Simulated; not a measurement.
# Optical spectrum of Te2Pt (Moncheite), level by level

Settings are changed, step by step, from a base run on Te2Pt (Moncheite). The cell comes from an older database entry, whose edges can differ from later determinations, mostly by under a per cent.

Calculated with an electronic-structure code; DFT, PBE, plane-wave PAW, default files, scalar-relativistic, independent-particle optical response without local fields.

The database entry behind the starting cell differs from later determinations by our own check (about 0.4 % short, ideal inner coordinate), so it need not match the best structure at ambient conditions.

### Step 1. The starting structure

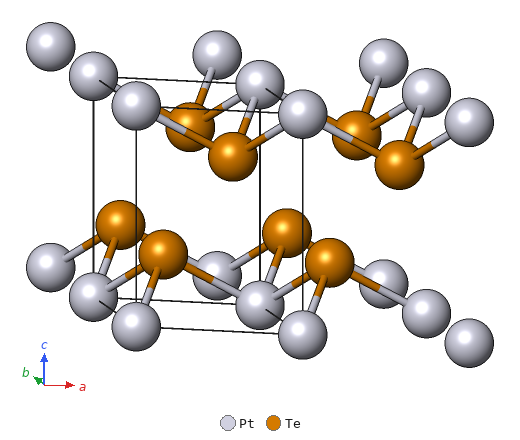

Start, viewed slightly off an axis; platinum light grey, tellurium orange. 2×2×1 cells are drawn. Bonds to atoms that aren't drawn are left out. Some periodic images of atoms are drawn too.

### Step 2. Spectrum

The spectrum is a sum over vertical transitions between filled and empty bands at the fixed density, so many empty bands are needed.

input.yaml

```yaml
crystal:
  lattice:
    - [4.01, 0.0, 0.0]
    - [-2.005, 3.4727618692, 0.0]
    - [0.0, 0.0, 5.201]
  atoms:
    - { symbol: Pt, position: [0.0, 0.0, 0.0] }
    - { symbol: Te, position: [0.6666666667, 0.3333333333, 0.75] }
    - { symbol: Te, position: [0.3333333333, 0.6666666667, 0.25] }
kpoints:
  mp_grid: { grid: [9, 9, 6] }
scf:
  occupations: { method: fermi_dirac, width: 0.05 }
hamiltonian:
  xc: pbe
  pseudopotentials: { kind: paw }
output:
  optics:
    e_range: [0, 20]
    de: 0.05
    sigma: 0.15
    drude_damping: 0.1
    nscf_kmesh: { grid: [12, 12, 7] }
    bands: { spectra_wanted_up_to: 20 }
```

The run is started by

```
> dft run input.yaml --threads 4 --pin off --max-ram 8192MiB --backend cpu --events-out ev --progress --plain --runs-dir out
```

Numbers of over 12 decimals in the logs are rounded to 6 here.

What it wrote:

```text
[...]
Crystal: 3 atoms, lattice volume = 72.428 Å³
Basis set: ecut = 420 eV, 1409 PW (Γ)
Bands: 30, of which v1, the nominal top of the filled ones, is band 25 counted from 1 (24 counted from 0)
[...]
Space group: P-3m1 (ITA 164), of the structure as read, at distance tolerance 4.2e-5 Å
k-points: 62 of 486
[...]
SCF 1 converged in 8 iterations: F = -26483.956090 eV  dr2 = 3.73e-12
[...]
SCF converged after 8 iterations
Free energy (F): -26483.956090 eV
[...]
Fermi energy:    14.156572 eV
[...]
(head of the table of spectra)
# intraband_term = drude
# n_periodic_directions = 3
# eps1_interband_at_0(xx yy zz xy xz yz) = 85.447517 85.447517 70.457155 0.000000 0.000000 0.000000
# eps1_interband_at_0_completed(xx yy zz) = 85.527034 85.527034 70.536112
# k_sum = mesh_cells
# eps2_relative_error = 0.0008
# drude_weight_relative_error = 0.0015
# eps1_interband_at_0_relative_error = 0.0067
# f_sum_interband_n_eff(xx yy zz) = 36.911466 36.911466 37.058902
# f_sum_interband_n_eff_momentum_only(xx yy zz) = 19.383220 19.383220 19.445198
# fermi_ev = 14.162258
# fermi_mp_grid = 12 12 7
# fermi_mp_shift = 0 0 0
# occupation_method = fermi_dirac
# smearing_width_ev = 5e-2
# drude_damping_ev = 1e-1
# drude_plasma_energy_squared_ev2(xx yy zz xy xz yz) = 18.709660 18.709660 16.283777 -0.000000 -0.000000 0.000000
# drude_plasma_energy_ev(xx yy zz) = 4.325466 4.325466 4.035316
# f_sum_intraband_n_eff(xx yy zz) = 0.982783 0.982783 0.855356
# f_sum_n_eff(xx yy zz) = 37.894249 37.894249 37.914258 of n_electrons = 50.000000
```

Wall time 7.1 min (4 threads of Intel Xeon Platinum 8488C (Sapphire Rapids), shared host); peak memory 1.9 GiB.

Read-outs, printed or worked out from the files:

```
main peak of the optical conductivity above 1 eV, first axis : 1.704 eV
Drude plasma energy, first axis                              : 4.325 eV
bands summed                                                 : 68
spectra valid up to                                          : 29.83 eV
program's estimate of the k-sum error in Im epsilon          : 0.08 %
electrons in the f-sum                                       : 37.89
```

The Im ε has structure finer than the step of the table below, so its rows give means over 1 eV, whole bins alone (the curve runs from 0.3 to 20 eV). Peaks (eV: height): E ∥ x or y 0.8: 54.7; E ∥ z 2.2: 27.4, 4.5: 9.32.

The Im ε by photon energy; means over each step:

| photon energy (eV) | E ∥ x or y | E ∥ z |
| --- | --- | --- |
| 1 | 44.8 | 25.3 |
| 2 | 29.9 | 24.3 |
| 3 | 11.1 | 13.4 |
| 4 | 7.33 | 6.80 |
| 5 | 7.08 | 7.44 |
| 6 | 7.18 | 5.78 |
| 7 | 6.21 | 3.59 |
| 8 | 3.70 | 4.00 |
| 9 | 3.22 | 4.29 |
| 10 | 3.67 | 3.57 |
| 11 | 2.79 | 2.87 |
| 12 | 2.08 | 2.29 |
| 13 | 1.71 | 2.05 |
| 14 | 1.40 | 1.68 |
| 15 | 1.12 | 1.39 |
| 16 | 0.962 | 1.21 |
| 17 | 0.737 | 0.949 |
| 18 | 0.618 | 0.742 |
| 19 | 0.510 | 0.635 |

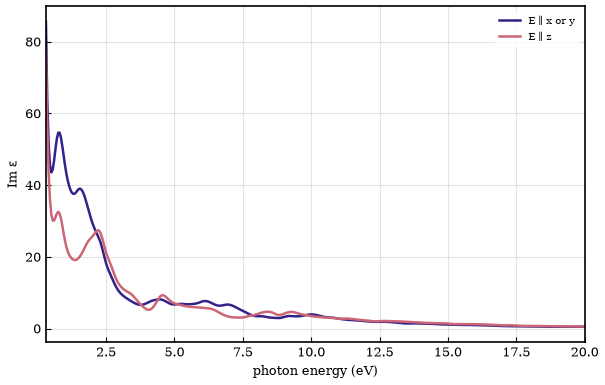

Im ε, plotted against photon energy.

### Step 3. Functional LDA

The cell stays as it is, so only the potential changes with the functional.

This step: DFT, LDA, plane-wave PAW, default files, scalar-relativistic, independent-particle optical response without local fields.

input.yaml: that of step 2 with these lines changed.

```diff
@@ -14,3 +14,3 @@
 hamiltonian:
-  xc: pbe
+  xc: lda
   pseudopotentials: { kind: paw }
```

What it wrote:

```text
[...]
Crystal: 3 atoms, lattice volume = 72.428 Å³
Basis set: ecut = 420 eV, 1409 PW (Γ)
Bands: 30, of which v1, the nominal top of the filled ones, is band 25 counted from 1 (24 counted from 0)
[...]
k-points: 62 of 486
[...]
SCF 1 converged in 9 iterations: F = -25900.607100 eV  dr2 = 2.16e-13
[...]
SCF converged after 9 iterations
Free energy (F): -25900.607100 eV
[...]
Fermi energy:    13.788922 eV
[...]
(head of the table of spectra)
# intraband_term = drude
# n_periodic_directions = 3
[...]
# eps1_interband_at_0_completed(xx yy zz) = 89.547249 89.547249 72.917344
# k_sum = mesh_cells
# eps2_relative_error = 0.0008
# drude_weight_relative_error = 0.0020
# eps1_interband_at_0_relative_error = 0.0073
# f_sum_interband_n_eff(xx yy zz) = 36.994844 36.994844 37.165503
# f_sum_interband_n_eff_momentum_only(xx yy zz) = 19.377772 19.377772 19.453362
# fermi_ev = 13.795158
# fermi_mp_grid = 12 12 7
# fermi_mp_shift = 0 0 0
# occupation_method = fermi_dirac
# smearing_width_ev = 5e-2
# drude_damping_ev = 1e-1
[...]
# drude_plasma_energy_ev(xx yy zz) = 4.413758 4.413758 4.078612
# f_sum_intraband_n_eff(xx yy zz) = 1.023314 1.023314 0.873809
# f_sum_n_eff(xx yy zz) = 38.018158 38.018158 38.039312 of n_electrons = 50.000000
```

Run time: 6.9 min. Hardware: 4 threads; peak memory 1.9 GiB; 27 min of CPU time.

Read-outs, printed or worked out from the files:

| Quantity | Value |
| --- | --- |
| main peak of the optical conductivity above 1 eV, first axis | 1.684 eV |
| Drude plasma energy, first axis | 4.414 eV |
| spectra valid up to | 29.80 eV |
| electrons in the f-sum | 38.02 |

The Im ε, E ∥ x or y has structure finer than the step of the table below, so its rows give means over 1 eV, whole bins alone (the curve runs from 0.3 to 20 eV). Peaks (eV: height): base run 0.8: 54.7; functional LDA 0.8: 56.3.

The runs together, line E ∥ x or y. The Im ε, E ∥ x or y by photon energy; means over each step:

| photon energy (eV) | base run | functional LDA |
| --- | --- | --- |
| 1 | 44.8 | 45.6 |
| 2 | 29.9 | 30.0 |
| 3 | 11.1 | 10.9 |
| 4 | 7.33 | 7.48 |
| 5 | 7.08 | 7.15 |
| 6 | 7.18 | 7.21 |
| 7 | 6.21 | 6.12 |
| 8 | 3.70 | 3.55 |
| 9 | 3.22 | 3.15 |
| 10 | 3.67 | 3.66 |
| 11 | 2.79 | 2.74 |
| 12 | 2.08 | 2.05 |
| 13 | 1.71 | 1.71 |
| 14 | 1.40 | 1.40 |
| 15 | 1.12 | 1.13 |
| 16 | 0.962 | 0.973 |
| 17 | 0.737 | 0.748 |
| 18 | 0.618 | 0.624 |
| 19 | 0.510 | 0.513 |

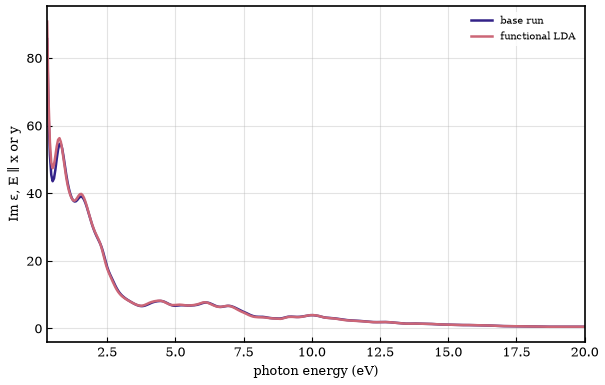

Im ε, E ∥ x or y, plotted against photon energy.

The conductivity's main peak above 1 eV goes from 1.70 to 1.68 eV and the Drude plasma energy along the first axis goes from 4.33 to 4.41 eV, at about the same cost.

### Step 4. Outcome

- main peak of the optical conductivity above 1 eV, first axis: 1.70 eV
- Drude plasma energy, first axis: 4.33 eV

**Reading.** The Drude plasma energy along the first axis moves in “functional LDA” (+2 %). Along x the bare Drude plasma energy is 4.3 eV; Re ε first rises through zero at 0.56 eV, far lower, because interband transitions screen the carriers. Im ε is 45 there, so the loss peak at that energy is weak. In the base run ε includes the program's bounded estimate of what the bands above those summed add. The carriers' damping of 0.1 eV is typed, not computed; at 0.8 eV the carriers give 7 % of Im ε along the first axis; the rest comes from the sum over bands, which at low energy also holds close bands and the noise of the mesh. Spin-orbit coupling is left out although heavy atoms are present. The Fermi-Dirac width of 0.05 eV acts as an electron temperature of 580 K in the carriers' term.

[Logs are printed without paths, hosts, clocks, repeated set-up lines and the standing remarks that a program may print on its own settings, such as how far it seeks lower states.]

[Hosts, paths, dates, database ids (printed as entryN), source tags and the programs' standing remarks are cut or masked in the printed files.]
